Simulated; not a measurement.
# CHN (singlet): one geometry, many settings at scale of all distances = 1.098

Aim: run CHN (singlet) at one geometry under a spread of methods and options, and see what each costs and gives.

The runs use an electronic-structure code, Gaussian basis; the settings change from run to run.

13 further runs of the same task are left out: 11 that didn't finish, 2 set aside as unsound or not needed.

### Step 1. What is computed

The geometry derives from a PBE0/def2-TZVP stationary point (not a proven minimum). All distances are scaled together.

3 atoms, charge 0, spin multiplicity 1.

Atoms are counted from 1 here; the program's logs count them from 0.

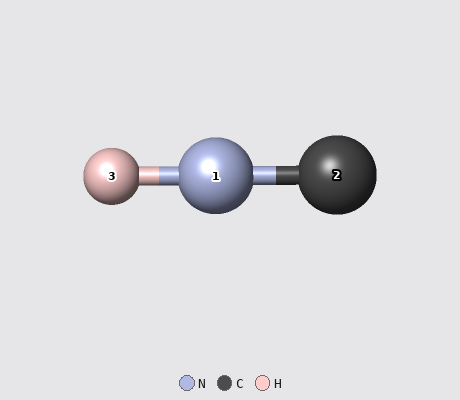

The structure; nitrogen light blue, carbon dark grey, hydrogen pink; atoms are numbered from 1 in the order of the file.

### Step 2. CCSD(T) on UHF/6-31G

The input, in.yaml:

```yaml
crystal:
  periodic: [false, false, false]
  atoms:
    - {symbol: N, position_ang: [0.000000, 0.000000, 0.060931]}
    - {symbol: C, position_ang: [0.000000, 0.000000, -1.216557]}
    - {symbol: H, position_ang: [0.000000, 0.000000, 1.155625]}
basis:
  gaussian: {orbitals: 6-31G}
magnetization: {spin_polarized: true, initial_magnetization: 0}
correlation: {method: ccsd_t, electrons: outside_noble_gas, diis_vectors: 1}
```

Run with:

```
$ dft run in.yaml --threads 1 --pin off --events-out ev --progress --plain --max-ram 2393MiB
```

The program printed (excerpt; [...] marks lines left out):

```text
Functional definition: HF
  name "HF"
  cite "Fock, Z. Phys. 61, 126 (1930) doi:10.1007/BF01340294"
  parent pbe
[...]
291 factors; integrals over basis functions are off by at most 2.1e-4 eV
[...]
mean field -2524.72119334 eV, -92.7817925376 hartree, gradient 1.1e-6 eV, S^2 0.000000; 2 other end points of the search recorded, 0 dependent functions left out
2 core orbitals not correlated: weight in the atoms' cores, before any rotation towards them, 1.000 or more for the frozen orbitals, at most 0.000 for the correlated occupied ones
reference -2524.72119334 eV, -92.7817925376 hartree; 5, 5 occupied and 13, 13 virtual orbitals, 291 factors
second order -5.75246580 eV of doubles, -0.00000000 eV of singles
cycle   1  -5.40115154 eV  change    3.5e-1 eV  update   1.2e-1
[...]
cycle  15  -5.85842115 eV  change    5.3e-6 eV  update   2.2e-6
perturbative correction -0.29727445 eV, -0.0109246344 hartree
Total energy: -2530.87688893 eV, -93.0080101782 hartree
```

It took 0.36 s on 1 thread of Arm Neoverse V1, shared host.

From the report: ⟨S²⟩ of the determinant 0.000 (pure singlet: 0.00); correlation -6.1557 eV; T1 0.027; largest double amplitude 0.10.

### Step 3. NEVPT2(4,5)/6-31G

in.yaml, as its differences from that of step 2:

```diff
@@ -8,3 +8,3 @@
   gaussian: {orbitals: 6-31G}
-magnetization: {spin_polarized: true, initial_magnetization: 0}
-correlation: {method: ccsd_t, electrons: outside_noble_gas, diis_vectors: 1}
+correlation: {method: sc_nevpt2, electrons: all, active_space: {window: {electrons: 4, orbitals: 5}}}
+output: {forces: true}
```

Launched as before.

The program printed (excerpt; [...] marks lines left out):

```text
Functional definition: HF
  name "HF"
  cite "Fock, Z. Phys. 61, 126 (1930) doi:10.1007/BF01340294"
  parent pbe
[...]
291 factors; integrals over basis functions are off by at most 2.1e-4 eV
[...]
mean field -2524.72119334 eV, -92.7817925376 hartree, gradient 1.9e-6 eV, S^2 0.000000; 0 other end points of the search recorded, 0 dependent functions left out
reference -2524.72119334 eV, -92.7817925376 hartree; 7, 7 occupied and 13, 13 virtual orbitals, 291 factors
state -2526.97045591 eV, -92.8644514124 hartree
state -2526.97045591 eV, -92.8644514124 hartree; corrected -2530.31353312 eV, -92.9873072340 hartree
[...]
Total energy: -2530.31353312 eV, -92.9873072340 hartree
Atom 0 at     0.000000     0.000000     0.060931 Å, force     0.000000     0.000000    -2.517203 eV/Å
Atom 1 at     0.000000     0.000000    -1.216557 Å, force    -0.000000    -0.000000     5.847706 eV/Å
Atom 2 at     0.000000     0.000000     1.155625 Å, force    -0.000000    -0.000000    -3.330503 eV/Å
Dipole moment:    -0.000000    -0.000000     0.653388 e Å
```

Run time: 0.66 s. Hardware: 1 thread of Arm Neoverse V1, shared host.

From the report: 100 determinants; active occupations 1.93, 1.93, 0.07, 0.07, 0.00.

### Step 4. CASCI(2,6)/6-31G

The input, in.yaml:

```yaml
crystal:
  periodic: [false, false, false]
  atoms:
    - {symbol: N, position_ang: [0.000000, 0.000000, 0.060931]}
    - {symbol: C, position_ang: [0.000000, 0.000000, -1.216557]}
    - {symbol: H, position_ang: [0.000000, 0.000000, 1.155625]}
basis:
  gaussian: {orbitals: 6-31G, fitting: {mean_field: def2-universal-jkfit}}
correlation: {active_space: {window: {electrons: 2, orbitals: 6}, fixed_orbitals: true}}
```

The command is unchanged.

The program printed:

```text
Functional definition: HF
  name "HF"
  cite "Fock, Z. Phys. 61, 126 (1930) doi:10.1007/BF01340294"
  parent pbe
  exchange = exact_x
  correlation = 0
170 factors; integrals over basis functions are off by at most 3.4e-2 eV
mean field evaluation 1: about -2523.9406 eV, gradient 1.8e1 eV
mean field evaluation 2: about -2524.2890 eV, gradient 1.4e1 eV
mean field evaluation 4: about -2524.7194 eV, gradient 4.2e-1 eV
mean field evaluation 8: about -2524.7206 eV, gradient 1.4e-6 eV
mean field -2524.72063768 eV, -92.7817721176 hartree, gradient 1.4e-6 eV, S^2 0.000000; 0 other end points of the search recorded, 0 dependent functions left out
reference -2524.72063768 eV, -92.7817721176 hartree; 7, 7 occupied and 13, 13 virtual orbitals, 170 factors
state -2525.18327811 eV, -92.7987738399 hartree
WARN: the results are in doubt because the space or a class takes a part of the degenerate orbitals at -13.0360 eV
Total energy: -2525.18327811 eV, -92.7987738399 hartree
In doubt: the space or a class takes a part of the degenerate orbitals at -13.0360 eV
```

Wall time 0.06 s (1 thread of Arm Neoverse V1, shared host).

From the report: 14 determinants; active occupations 1.96, 0.04, 0.00, 0.00, 0.00, 0.00. The program marks this result as in doubt; its last lines say why.

### Step 5. CCSDT/6-31G

in.yaml, as its differences from that of step 4:

```diff
@@ -8,2 +8,4 @@
   gaussian: {orbitals: 6-31G, fitting: {mean_field: def2-universal-jkfit}}
-correlation: {active_space: {window: {electrons: 2, orbitals: 6}, fixed_orbitals: true}}
+magnetization: {spin_polarized: false}
+hamiltonian: {xc: {name: B3LYP}}
+correlation: {method: ccsdt, electrons: outside_noble_gas}
```

Launched as before.

The program printed (excerpt; [...] marks lines left out):

```text
Functional definition: B3LYP
  name "B3LYP"
  cite "Stephens, Devlin, Chabalowski & Frisch, J. Phys. Chem. 98, 11623 (1994) doi:10.1021/j100096a001"
  cite "Becke, Phys. Rev. A 38, 3098 (1988) doi:10.1103/PhysRevA.38.3098"
  cite "Lee, Yang & Parr, Phys. Rev. B 37, 785 (1988) doi:10.1103/PhysRevB.37.785"
  cite "Vosko, Wilk & Nusair, Can. J. Phys. 58, 1200 (1980) doi:10.1139/p80-159"
[...]
170 factors; integrals over basis functions are off by at most 3.4e-2 eV
[...]
mean field -2540.16267678 eV, -93.3492565877 hartree, gradient 9.1e-8 eV, S^2 0.000000; 0 other end points of the search recorded, 0 dependent functions left out
2 core orbitals not correlated: weight in the atoms' cores, before any rotation towards them, 1.000 or more for the frozen orbitals, at most 0.000 for the correlated occupied ones
reference -2524.42830649 eV, -92.7710291445 hartree; 5, 5 occupied and 13, 13 virtual orbitals, 170 factors
second order -6.20197525 eV of doubles, -0.23808928 eV of singles
cycle   1  -5.58828686 eV  change    8.3e-1 eV  update   1.4e-1
[...]
cycle  14  -6.42801006 eV  change   -8.2e-7 eV  update   7.0e-7
Total energy: -2530.85631654 eV, -93.0072541570 hartree
```

It took 0.67 s on 1 thread of Arm Neoverse V1, shared host.

From the report: correlation -6.4280 eV; T1 0.009; largest double amplitude 0.11. The orbitals are Kohn-Sham ones, so correlation energy and T1 don't compare with those on Hartree-Fock orbitals.

### Step 6. MP2 on UHF/cc-pVDZ

The input, in.yaml:

```yaml
crystal:
  periodic: [false, false, false]
  atoms:
    - {symbol: N, position_ang: [0.000000, 0.000000, 0.060931]}
    - {symbol: C, position_ang: [0.000000, 0.000000, -1.216557]}
    - {symbol: H, position_ang: [0.000000, 0.000000, 1.155625]}
basis:
  gaussian: {orbitals: cc-pVDZ}
magnetization: {spin_polarized: true, initial_magnetization: 0}
correlation: {method: mp2, electrons: outside_noble_gas}
accuracy: high
output: {forces: true}
```

Launched as before.

The program printed (excerpt; [...] marks lines left out):

```text
Functional definition: HF
  name "HF"
  cite "Fock, Z. Phys. 61, 126 (1930) doi:10.1007/BF01340294"
  parent pbe
[...]
639 factors; integrals over basis functions are off by at most 3.2e-9 eV
[...]
mean field -2526.02935584 eV, -92.8298666228 hartree, gradient 1.7e-8 eV, S^2 0.000000; 2 other end points of the search recorded, 0 dependent functions left out
2 core orbitals not correlated: weight in the atoms' cores, before any rotation towards them, 1.000 or more for the frozen orbitals, at most 0.000 for the correlated occupied ones
reference -2526.02935584 eV, -92.8298666228 hartree; 5, 5 occupied and 26, 26 virtual orbitals, 639 factors
second order -7.95052126 eV of doubles, -0.00000000 eV of singles
[...]
Total energy: -2533.97987710 eV, -93.1220428901 hartree
Atom 0 at     0.000000     0.000000     0.060931 Å, force    -0.000000    -0.000000    -3.169850 eV/Å
Atom 1 at     0.000000     0.000000    -1.216557 Å, force     0.000000     0.000000     6.326753 eV/Å
Atom 2 at     0.000000     0.000000     1.155625 Å, force     0.000000     0.000000    -3.156903 eV/Å
Dipole moment:    -0.000000    -0.000000     0.677060 e Å
```

Wall time 0.57 s (1 thread of Arm Neoverse V1, shared host).

From the report: ⟨S²⟩ of the determinant 0.000 (pure singlet: 0.00).

### Step 7. MP2 on RHF/6-31G

in.yaml, as its differences from that of step 6:

```diff
@@ -7,4 +7,4 @@
 basis:
-  gaussian: {orbitals: cc-pVDZ}
-magnetization: {spin_polarized: true, initial_magnetization: 0}
+  gaussian: {orbitals: 6-31G}
+magnetization: {spin_polarized: false}
 correlation: {method: mp2, electrons: outside_noble_gas}
```

Same command.

The program printed (excerpt; [...] marks lines left out):

```text
Functional definition: HF
  name "HF"
  cite "Fock, Z. Phys. 61, 126 (1930) doi:10.1007/BF01340294"
  parent pbe
[...]
464 factors; integrals over basis functions are off by at most 3.4e-9 eV
[...]
mean field -2524.72135883 eV, -92.7817986196 hartree, gradient 2.6e-8 eV, S^2 0.000000; 0 other end points of the search recorded, 0 dependent functions left out
2 core orbitals not correlated: weight in the atoms' cores, before any rotation towards them, 1.000 or more for the frozen orbitals, at most 0.000 for the correlated occupied ones
reference -2524.72135883 eV, -92.7817986196 hartree; 5, 5 occupied and 13, 13 virtual orbitals, 464 factors
second order -5.75250255 eV of doubles, -0.00000000 eV of singles
[...]
Total energy: -2530.47386138 eV, -92.9931991891 hartree
Atom 0 at     0.000000     0.000000     0.060931 Å, force    -0.000000     0.000000    -1.936999 eV/Å
Atom 1 at     0.000000     0.000000    -1.216557 Å, force     0.000000    -0.000000     5.141703 eV/Å
Atom 2 at     0.000000     0.000000     1.155625 Å, force     0.000000     0.000000    -3.204705 eV/Å
Dipole moment:    -0.000000     0.000000     0.688283 e Å
```

It took 0.27 s on 1 thread of Arm Neoverse V1, shared host.

### Step 8. All runs side by side

Where basis and cores are those of an earlier FCI/6-31G run (-2530.9138 eV), and the state is the same kind, the miss against it is given. † marks a result that the program doubts.

| level | correlated | functions | energy (eV) | from FCI (meV) | time |
| --- | --- | --- | --- | --- | --- |
| CCSD(T) on UHF/6-31G | outside noble gas | 20 | -2530.8769 | 36.9 | 0.36 s |
| NEVPT2(4,5)/6-31G | all | 20 | -2530.3135 |  | 0.66 s |
| CASCI(2,6)/6-31G † |  | 20 | -2525.1833 | 5730.5 | 0.06 s |
| CCSDT/6-31G (on B3LYP orbitals) | outside noble gas | 20 | -2530.8563 | 57.5 | 0.67 s |
| MP2 on UHF/cc-pVDZ | outside noble gas | 33 | -2533.9799 |  | 0.57 s |
| MP2 on RHF/6-31G | outside noble gas | 20 | -2530.4739 | 439.9 | 0.27 s |

### Step 9. What came out

| quantity | value |
| --- | --- |
| runs | 6 |
| quickest | CASCI(2,6)/6-31G †, 0.06 s |
| slowest | CCSDT/6-31G (on B3LYP orbitals), 0.67 s |

**Reading.** Total energies in different bases, with other cores or another treatment of relativity can't be set against each other. CCSDT/6-31G (on B3LYP orbitals) took 11 times as long as CASCI(2,6)/6-31G †; the jobs differ in more than the method. Among the correlated runs with a miss given, it spans +37 to +440 meV. Hartree-Fock, CASSCF and CASCI lack dynamic correlation by design. Cores frozen from Kohn-Sham orbitals shift the total energy.
